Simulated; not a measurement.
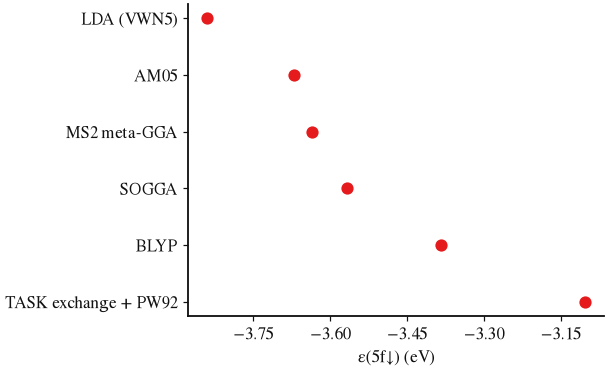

System: atomic einsteinium (Es), configuration [Rn] 5f11 7s2 (high spin). All runs are scalar-relativistic, spin-polarised and spherical, computed with the in-house radial solver. The plot shows the eigenvalue (eV) of the 5f down orbital by 6 methods.

> How much do the methods differ, and in which order?

The deepest is LDA (VWN5) (−3.84) and the shallowest TASK exchange + PW92 (−3.10), a spread of 0.738 eV. In order (eV): LDA (VWN5) (−3.84), AM05 (−3.67), MS2 meta-GGA (−3.64), SOGGA (−3.57), BLYP (−3.38), TASK exchange + PW92 (−3.10).

Run times: 6 timed runs behind this took 0.31 to 0.42 s of wall time each (median 0.38 s), on one thread (processor not recorded).
